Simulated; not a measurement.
**AlP (F-43m): birefringence under uniaxial strain**

Cubic AlP (F-43m) is strained along the cube axis z = [001] with x and y held fixed, and the static electronic response is computed along x and z.

Symmetry: F-43m, No. 216, cubic system. The conventional cell has a = 5.451 Å, b = 5.451 Å, c = 5.451 Å, α = 90.00°, β = 90.00°, γ = 90.00°. P on site c has 4 Al at 2.36 Å as nearest neighbours. Al on site a is surrounded by 4 P at 2.36 Å.

Method: PBE, independent particles, k-mesh 8×8×8 with interpolation inside its cells, Gaussian parameter 0.1 eV.

Launch of the response step: `dft run input.yaml --threads 4 --pin off --max-ram 8192MiB --backend cpu --events-out ev --progress --plain --runs-dir out`. The series took 27 s in all, on 4 threads of Arm Neoverse V1, on a shared host.

```tsv
strain along z (%)	ε∞ along x	ε∞ along z	ε_z − ε_x
-2.0	8.7379	8.6111	-0.1268
-1.0	8.7176	8.6528	-0.0648
+0.0	8.7022	8.7022	+0.0000
+1.0	8.6916	8.7592	+0.0677
+2.0	8.6857	8.8239	+0.1382
+3.0	?	?	?
```

To first order the splitting is linear in the strain, ε_z − ε_x = −ε² (p₁₁ − p₁₂) · strain.

Working, on the rows shown:

| x = strain | y = ε_z − ε_x |
| --- | --- |
| -0.02 | -0.1268 |
| -0.01 | -0.0648 |
| 0 | 0 |
| 0.01 | 0.0677 |
| 0.02 | 0.1382 |

Means: x̄ = 4.4409e-17, ȳ = 0.00286. Σ(x − x̄)(y − ȳ) = 0.006625, Σ(x − x̄)² = 0.001. Slope = 0.006625 / 0.001 = 6.625; intercept = ȳ − slope · x̄ = 0.00286. The line misses the rows shown by at most 0.0029.

Q: Fill in the last column of the withheld row.

A: At x = 0.03 the line gives y = 0.20161. The run gave +0.2114, so the extrapolation is off by 0.0098, 3 % of the range in the table.

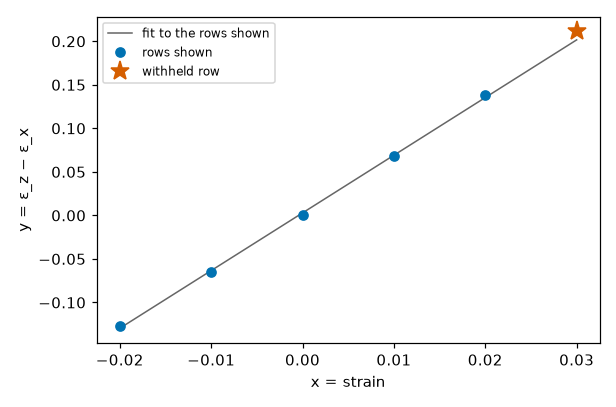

Between the rows on either side of x = 0 the slope is (0.0677 − -0.0648) / (0.01 − (-0.01)) = 6.625. So p₁₁ − p₁₂ = −6.63 / 8.70² = -0.087, and 1 % of strain gives n_z − n_x = +0.0112. These are long-wavelength values at fixed fractional positions; over small gaps they hang strongly on the gap. The cell comes from an older database entry, whose edges can be off by a per cent or so. Excitons are left out and so are local fields; PBE gaps are as a rule too small.

[Logs are printed without paths, hosts, clocks, repeated set-up lines and the standing remarks that a program may print on its own settings, such as how far it seeks lower states.]
